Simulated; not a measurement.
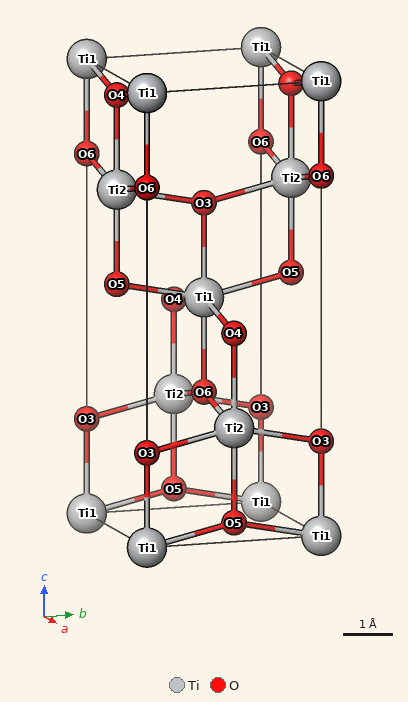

Figure 1. The structure as given in the input (ball-and-stick view of the cell 2 times as large as that of the calculation, set on its symmetry axes, seen slightly off an axis; atoms are numbered from 1 in the order of the input).

**Field-gradient calculation, with input and output: TiO$_{2}$**

The run: field-gradient calculation of TiO$_{2}$ (I4₁/amd, 6 atoms in the cell). Method and program: DFT, r2SCAN, plane-wave PAW, default files, scalar-relativistic, no spin polarisation.

The structure derives from an entry of the Crystallography Open Database. It belongs to a series of runs on one base structure; here: functional r2SCAN. Figures and captions count atoms from 1; the log counts them from 0 in places.

**Output**
```
Engine: dft, aarch64-unknown-linux-gnu
Pseudopotentials: kind: paw
Pseudopotential: Ti, paw, valence charge 12, recommended cutoff 500 eV (meta_gga), Ti.paw
Pseudopotential: O, paw, valence charge 6, recommended cutoff 500 eV (meta_gga), O.paw
Functional definition: r2SCAN
  parameter k0 = 0.174
  parameter k1 = 0.065
  parameter a1 = 4.9479
  exchange = r2scan_x(k0 = k0, k1 = k1, a1 = a1)
  correlation = r2scan_c
Crystal: 6 atoms, lattice volume = 68.125 Å³
Basis set: ecut = 500 eV, 1693 PW (Γ), exchange–correlation on 160×160×160 points (64 copies of the dense FFT grid, shifted against one another)
Bands: 30, of which v1, the nominal top of the filled ones, is band 24 counted from 1 (23 counted from 0)
Symmetry: 16 space group operations
Space group: I41/amd (ITA 141), of the structure as read, at distance tolerance 4.1e-5 Å
k-points: 163 of 1728
Non-local potential: Ti, projectors of the file, l = 0: 3, l = 1: 2, l = 2: 3, l = 3: 1
Non-local potential: O, projectors of the file, l = 0: 2, l = 1: 2, l = 2: 1
PAW form: soft (Blöchl's): semilocal exchange-correlation on the pseudo side does not see the compensation charge
PAW frozen core: Ti, regenerated for the run's functional (the file was generated under x = pbe(κ = 0.804, μ = 0.2195149727645171), c = pbe(β = 0.06672455060314922))
PAW frozen core: O, regenerated for the run's functional (the file was generated under x = pbe(κ = 0.804, μ = 0.2195149727645171), c = pbe(β = 0.06672455060314922))
PAW one-centre angular grid: Ti, 590 points (default); XC on 160 Gauss nodes
PAW one-centre angular grid: O, 302 points (default); XC on 160 Gauss nodes
Initial density: superposition of atomic densities (neutral atoms: chi_scale 0, normalization atom), corrected by the library's trained network
Initial wavefunctions: pseudopotential atomic-orbital guess
Functional: x = r2scan, c = r2scan; τ floored in thin density (d = 2e-4 eV/Å³)
SCF iter   1: F=—  HF=-7292.638924 eV  |F-HF|=—  |Δ(HF+E_count)|=         —  Δρ=2.70e-2  dr2=5.82e-1  dr2_τ=3.98e-1  ethr=1.77e-3  ⟨swp⟩=5.9  Hψ=20471  notcnv=0
preconditioner: auto → none  [insulator: Δε(μ)=3.027 eV  Ē_g=10.806 eV  σ=0.010 eV  W_gap=1.00  n_scr=14 (ndim 8)  ℏωp=25.4 eV  f_vac=0.101  D(μ)=0.00/eV (n_scr^D=0)  ε∞_Penn≈6.5]
SCF iter   2: F=—  HF=-7292.823096 eV  |F-HF|=—  |Δ(HF+E_count)|=   1.84e-1  Δρ=3.64e-2  dr2=8.54e-1  dr2_τ=1.02e-1  ethr=1.21e-3  ⟨swp⟩=2.9  Hψ=11011  notcnv=0  defer=268
SCF iter   3: F=—  HF=-7292.661553 eV  |F-HF|=—  |Δ(HF+E_count)|=   1.62e-1  Δρ=6.32e-3  dr2=1.09e-2  dr2_τ=1.28e-3  ethr=1.21e-3  ⟨swp⟩=2.0  Hψ=7292  notcnv=0  defer=268
SCF iter   4: F=—  HF=-7292.662540 eV  |F-HF|=—  |Δ(HF+E_count)|=   9.88e-4  Δρ=2.27e-3  dr2=3.85e-3  dr2_τ=2.50e-4  ethr=2.26e-5  ⟨swp⟩=2.4  Hψ=7627  notcnv=0  defer=268
SCF iter   5: F=—  HF=-7292.661819 eV  |F-HF|=—  |Δ(HF+E_count)|=   7.22e-4  Δρ=3.06e-4  dr2=4.82e-5  dr2_τ=3.50e-6  ethr=8.03e-6  ⟨swp⟩=2.0  Hψ=7292  notcnv=0  defer=268
SCF iter   6: F=—  HF=-7292.661828 eV  |F-HF|=—  |Δ(HF+E_count)|=   8.95e-6  Δρ=3.72e-5  dr2=3.47e-7  dr2_τ=8.34e-8  ethr=1.00e-7  ⟨swp⟩=2.0  Hψ=6940  notcnv=0  defer=268
SCF iter   7: F=—  HF=-7292.661828 eV  |F-HF|=—  |Δ(HF+E_count)|=   3.39e-7  Δρ=2.86e-5  dr2=7.21e-7  dr2_τ=2.28e-8  ethr=2.08e-10  ⟨swp⟩=13.9  Hψ=34311  notcnv=0
SCF iter   8: F=-7292.661828 eV  HF=-7292.661828 eV  |F-HF|=3.66e-9  |Δ(HF+E_count)|=   1.31e-7  Δρ=2.29e-6  dr2=4.39e-9  dr2_τ=4.85e-11  ethr=2.08e-10  ⟨swp⟩=7.4  Hψ=31785  notcnv=0
SCF 1 converged in 8 iterations: F = -7292.661828 eV  dr2 = 4.39e-9
  greatest PAW one-centre occupation: 1.000 electrons in one spin orbital (limit 2), on the Ti atom at site 1 (counted from 0), in its partial waves of l = 0
```

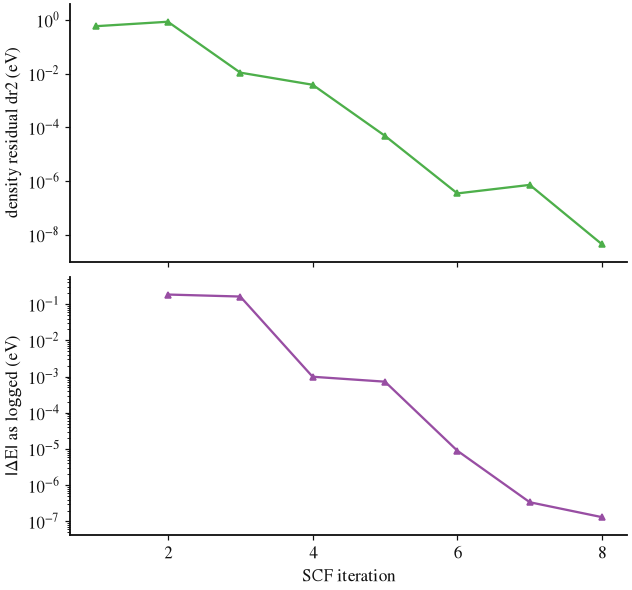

Figure 2. Convergence of the self-consistent field: density residual dr2 and size of the energy change against the SCF iteration. The residual comes down, with one marked jump up, by a factor of about 2, at step 7.

```
SCF converged after 8 iterations
Free energy (F): -7292.661828 eV
Harris-Foulkes:  -7292.661828 eV  (|F-HF|=3.66e-9)
Internal energy: -7292.661828 eV  (E = F + TS)
E sigma→0 (E₀):  -7292.661828 eV
Fermi energy:    8.225622 eV
--- Per-component energies (eV) ---
  E_band       = -505.831290
  E_kinetic    = 1252.060526
  E_local      = -3562.897133  (includes V_loc(G=0)·N_el)
  E_nonlocal   = 191.968108
  E_hartree    = 1379.504665
  E_xc         = -482.804987
  E_vxc        = -693.436789  (∫ρ·V_xc dr)
  E_paw        = -2747.667432  (= ΣΔE_a)
  E_vpaw       = -498.395745  (= ΣTr[D̂ρ^β])
  E_aug_tail   = 0.004655  (compensation charges beyond the density's cutoff)
  E_vtau       = 45.857749  (kinetic-family band-sum trace: ∫τ·v_τ [+ j·A + Jᵃ·Aᵃ] dr)
  E_ewald      = -3322.195552
  E_core_change = -0.634678  (= ΣΔE_core)
  E_smearing   = -0.000000  (= −TS)
  E_closure    = -0.000000  (closes the sum)
  Σ components = -7292.661828   (vs F -7292.661828, Δ=0.00e0)
--- Forces (eV/Å), atoms counted from 1 ---
  atom   1  Ti    -0.00000000    -0.00000000    -0.00000000
  atom   2  Ti     0.00000000    -0.00000000     0.00000000
  atom   3  O      0.00000000     0.00000000     0.00953333
  atom   4  O     -0.00000000    -0.00000000     0.00953333
  atom   5  O     -0.00000000    -0.00000000    -0.00953333
  atom   6  O      0.00000000     0.00000000    -0.00953333
  max |Σ_I F_I| component: 3.25e-19 eV/Å
--- Stress (GPa, compression-positive) ---
        0.223068      -0.000000       0.000000
       -0.000000       0.223068      -0.000000
        0.000000      -0.000000       1.109825
  P = ⅓ Tr σ = 0.5187 GPa (5.187 kbar)
--- PAW observables at the nuclei: V_zz in 10²¹ V/m², potentials from the cell's mean, atoms counted from 1 ---
  atom   1  Ti V_zz =    +0.830735   η = 0.0000   by run symmetry: allowed   C_q = +4.9615 MHz
            electrostatic potential = -2524.712705 V   contact ρ = 56730.095113 e/Å³
  atom   2  Ti V_zz =    +0.830735   η = 0.0000   by run symmetry: allowed   C_q = +4.9615 MHz
            electrostatic potential = -2524.712705 V   contact ρ = 56730.095113 e/Å³
  atom   3  O  V_zz =    +1.925984   η = 0.5259   by run symmetry: allowed   C_q = -1.1913 MHz
            electrostatic potential = -623.412889 V   contact ρ = 2152.257637 e/Å³
  atom   4  O  V_zz =    +1.925984   η = 0.5259   by run symmetry: allowed   C_q = -1.1913 MHz
            electrostatic potential = -623.412889 V   contact ρ = 2152.257637 e/Å³
  atom   5  O  V_zz =    +1.925984   η = 0.5259   by run symmetry: allowed   C_q = -1.1913 MHz
            electrostatic potential = -623.412889 V   contact ρ = 2152.257637 e/Å³
  atom   6  O  V_zz =    +1.925984   η = 0.5259   by run symmetry: allowed   C_q = -1.1913 MHz
            electrostatic potential = -623.412889 V   contact ρ = 2152.257637 e/Å³
--- Band table (eV; the first three rows and the last of 163) ---
  k-point 0: bands = ["-51.6379", "-51.5766", "-27.0434", "-26.7978", "-26.7978", "-26.7258", "-26.7258", "-26.6400", "-11.7210", "-10.7200", "-10.5660", "-10.2343", "2.9072", "3.0793", "3.0793", "3.4493", "4.8496", "4.8496", "4.8851", "6.1590", "6.1921", "6.1921", "6.4753", "6.4753", "9.4725", "10.2114", "11.3646", "11.3646", "11.3788", "11.3788"]
  k-point 1: bands = ["-51.6366", "-51.5774", "-27.0430", "-26.8121", "-26.8027", "-26.7336", "-26.7258", "-26.6368", "-11.6529", "-10.6776", "-10.5364", "-10.2133", "2.8940", "2.9264", "2.9908", "3.4572", "4.7089", "4.9189", "4.9654", "6.0148", "6.0392", "6.1380", "6.1784", "6.5702", "9.7705", "10.2603", "11.0272", "11.2088", "11.2543", "11.3419"]
  k-point 2: bands = ["-51.6327", "-51.5797", "-27.0421", "-26.8480", "-26.8156", "-26.7548", "-26.7247", "-26.6321", "-11.4602", "-10.5640", "-10.4531", "-10.1565", "2.6045", "2.7766", "2.8533", "3.5120", "4.3791", "4.8877", "5.0485", "5.4236", "5.5948", "5.7734", "6.2814", "6.6881", "10.3123", "10.3954", "10.5938", "11.0613", "11.0720", "11.4045"]
  k-point 162: bands = ["-51.6074", "-51.6074", "-26.8453", "-26.8453", "-26.8211", "-26.8211", "-26.7023", "-26.7023", "-11.1355", "-11.1355", "-10.5075", "-10.5075", "3.1697", "3.1697", "3.1712", "3.1712", "4.8868", "4.8868", "5.5733", "5.5733", "5.6674", "5.6674", "6.8321", "6.8321", "9.8295", "9.8295", "11.1444", "11.1444", "11.6183", "11.6183"]
--- Löwdin populations: 6 sites ---
  site symbol       q [e]
     0     Ti     10.5528
     1     Ti     10.5528
     2      O      6.6825
     3      O      6.6825
     4      O      6.6825
     5      O      6.6825
  spilling = 0.003430 (of n_electrons = 48.000000)
```

**File populations.tsv**
```
# site	symbol	l	j	q
# orbitals = lowdin
# n_electrons = 48.000000
# spilling = 0.003430
0	Ti	0_3S	-	1.926942
0	Ti	0_4S	-	0.424290
0	Ti	1_3P	-	5.985827
0	Ti	2_3D	-	2.215708
1	Ti	0_3S	-	1.926942
1	Ti	0_4S	-	0.424290
1	Ti	1_3P	-	5.985827
1	Ti	2_3D	-	2.215708
2	O	0_2S	-	1.756559
2	O	1_2P	-	4.925900
3	O	0_2S	-	1.756559
3	O	1_2P	-	4.925900
4	O	0_2S	-	1.756559
4	O	1_2P	-	4.925900
5	O	0_2S	-	1.756559
5	O	1_2P	-	4.925900
```

**File rho_z.tsv**
```
# z_ang	rho[e/angstrom^3]
# format = dft-planar-average/11
# lattice	-1.892100000	1.892100000	4.757300000
# lattice	1.892100000	-1.892100000	4.757300000
# lattice	1.892100000	1.892100000	-4.757300000
# sites	6
# site	22	0.000000000	0.000000000	0.000000000
# site	22	0.000000000	1.892100000	2.378650000
# site	8	0.000000000	0.000000000	1.979988260
# site	8	0.000000000	1.892100000	4.358638260
# site	8	-0.000000000	1.892100000	0.398661740
# site	8	0.000000000	0.000000000	7.534611740
0.000000	9.888851e-1
0.136455	9.759724e-1
0.272910	9.380200e-1
0.409365	8.775393e-1
0.545820	7.991301e-1
0.682275	7.097257e-1
0.818731	6.182744e-1
0.955186	5.346207e-1
1.091641	4.678864e-1
1.228096	4.250599e-1
1.364551	4.103293e-1
1.501006	4.250599e-1
1.637461	4.678864e-1
1.773916	5.346207e-1
1.910371	6.182744e-1
2.046826	7.097257e-1
2.183281	7.991301e-1
2.319737	8.775393e-1
2.456192	9.380200e-1
2.592647	9.759724e-1
2.729102	9.888851e-1
2.865557	9.759724e-1
3.002012	9.380200e-1
3.138467	8.775393e-1
3.274922	7.991301e-1
3.411377	7.097257e-1
3.547832	6.182744e-1
3.684288	5.346207e-1
3.820743	4.678864e-1
3.957198	4.250599e-1
4.093653	4.103293e-1
4.230108	4.250599e-1
4.366563	4.678864e-1
4.503018	5.346207e-1
4.639473	6.182744e-1
4.775928	7.097257e-1
4.912383	7.991301e-1
5.048838	8.775393e-1
5.185294	9.380200e-1
5.321749	9.759724e-1
```

**File v_z.tsv**
```
# z_ang	v_es[eV]	v_tot[eV]
# format = dft-planar-average/11
# xc	r2scan
# density_cutoff_ev	2000
# datasets	Ti=:simpson_from_first_knot:soft:shift=0	O=:simpson_from_first_knot:soft:shift=0
# lattice	-1.892100000	1.892100000	4.757300000
# lattice	1.892100000	-1.892100000	4.757300000
# lattice	1.892100000	1.892100000	-4.757300000
# sites	6
# site	22	0.000000000	0.000000000	0.000000000
# site	22	0.000000000	1.892100000	2.378650000
# site	8	0.000000000	0.000000000	1.979988260
# site	8	0.000000000	1.892100000	4.358638260
# site	8	-0.000000000	1.892100000	0.398661740
# site	8	0.000000000	0.000000000	7.534611740
0.000000	2.783059e0	-8.781146e0
0.136455	2.860893e0	-8.674109e0
0.272910	3.090037e0	-8.370952e0
0.409365	3.454680e0	-7.912268e0
0.545820	3.925937e0	-7.335841e0
0.682275	4.461322e0	-6.674102e0
0.818731	5.019173e0	-5.963693e0
0.955186	5.580999e0	-5.242254e0
1.091641	6.140941e0	-4.549301e0
1.228096	6.599254e0	-4.008364e0
1.364551	6.780036e0	-3.800498e0
1.501006	6.599254e0	-4.008364e0
1.637461	6.140941e0	-4.549301e0
1.773916	5.580999e0	-5.242254e0
1.910371	5.019173e0	-5.963693e0
2.046826	4.461322e0	-6.674102e0
2.183281	3.925937e0	-7.335841e0
2.319737	3.454680e0	-7.912268e0
2.456192	3.090037e0	-8.370952e0
2.592647	2.860893e0	-8.674109e0
2.729102	2.783059e0	-8.781146e0
2.865557	2.860893e0	-8.674109e0
3.002012	3.090037e0	-8.370952e0
3.138467	3.454680e0	-7.912268e0
3.274922	3.925937e0	-7.335841e0
3.411377	4.461322e0	-6.674102e0
3.547832	5.019173e0	-5.963693e0
3.684288	5.580999e0	-5.242254e0
3.820743	6.140941e0	-4.549301e0
3.957198	6.599254e0	-4.008364e0
4.093653	6.780036e0	-3.800498e0
4.230108	6.599254e0	-4.008364e0
4.366563	6.140941e0	-4.549301e0
4.503018	5.580999e0	-5.242254e0
4.639473	5.019173e0	-5.963693e0
4.775928	4.461322e0	-6.674102e0
4.912383	3.925937e0	-7.335841e0
5.048838	3.454680e0	-7.912268e0
5.185294	3.090037e0	-8.370952e0
5.321749	2.860893e0	-8.674109e0
```

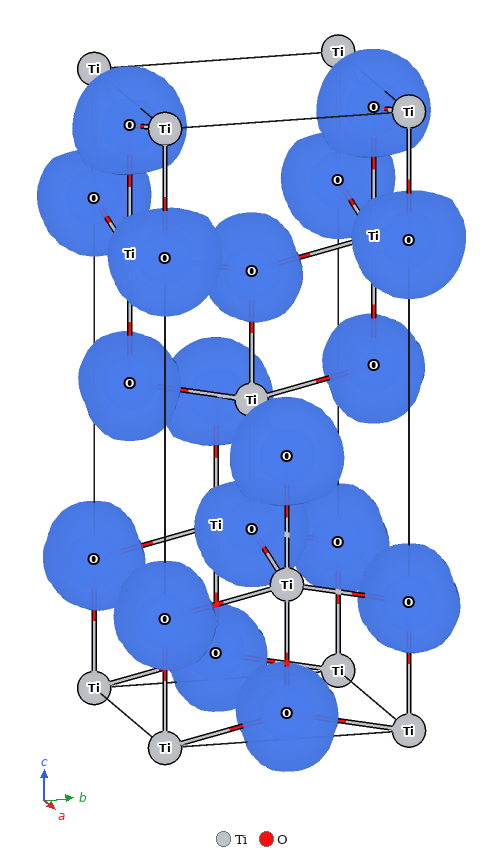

Figure 3. Isosurface of the ELF at 0.75 (blue), seen slightly off an axis. Only the valence region is drawn (cores and ρ < 0.01 e/Å³ removed). Sticks mark near contacts. The outline is the cell set on symmetry axes. Along the contacts the grid gives the following. Ti–O (1.93 Å): the ELF is about 0.20 at the midpoint. Ti–O (1.98 Å): the ELF is about 0.20 at the midpoint. The fields are those of the smooth PAW valence density.

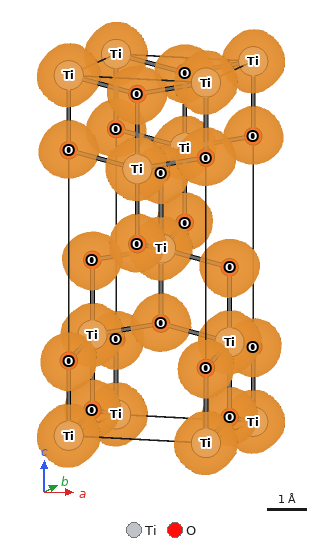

Figure 4. Isosurface of the valence pseudo-density at 1 e/Å³ (orange), seen slightly off an axis. Sticks mark near contacts. The outline is the cell set on symmetry axes. At this value the density breaks into separate islands; it holds about 70 % of the electrons treated as valence (semicore included). It is pinched off along the Ti–O (1.93 Å) and Ti–O (1.98 Å) contacts. On the grid the lowest density along these lines, outside the cores, is 0.74 e/Å³ (Ti–O, 1.93 Å) and 0.67 e/Å³ (Ti–O, 1.98 Å).

The run was set up as follows.

**Input**
```yaml
crystal:
  lattice:
    - [-1.8921, 1.8921, 4.7573]
    - [1.8921, -1.8921, 4.7573]
    - [1.8921, 1.8921, -4.7573]
  atoms:
    - { symbol: Ti, position: [0.0, 0.0, 0.0] }
    - { symbol: Ti, position: [0.75, 0.25, 0.5] }
    - { symbol: O, position: [0.2081, 0.2081, 0.0] }
    - { symbol: O, position: [0.9581, 0.4581, 0.5] }
    - { symbol: O, position: [0.5419, 0.0419, 0.5] }
    - { symbol: O, position: [0.7919, 0.7919, 0.0] }
kpoints:
  mp_grid: { grid: [12, 12, 12] }
scf:
  occupations: { method: fermi_dirac, width: 0.01 }
hamiltonian:
  xc: r2scan
  pseudopotentials: { kind: paw }
output:
  forces: true
  stress: true
  populations: true
  efg:
    quadrupole_moments_barn: { Ti: 0.247, O: -0.02558 }
    contact_densities: true
  write_density: true
  write_potential: true
  elf: true
  volumetric_format: npy
```

Run as:
```bash
dft run input.yaml --threads 1 --pin off --max-ram 3072MiB --backend cpu --events-out ev --progress --plain --runs-dir out
```

**Key numbers**

- outcome: converged
- space group (tolerance 0.01 Å): I4₁/amd (141)
- electrons treated: 48
- free energy: −7292.6618 eV
- Fermi energy: 8.226 eV
- gap on the k-point mesh: 2.51 eV
- pressure: 0.52 GPa
- field gradient V_zz (10²¹ V/m²): Ti 0.83, Ti 0.83, O 1.93, O 1.93, O 1.93, O 1.93
- largest force (length of the vector): 0.010 eV/Å
- hardware: 1 thread of Arm Neoverse V1, 24 GiB of memory available, shared host
- wall time: 95 s
- peak memory: 0.84 GiB
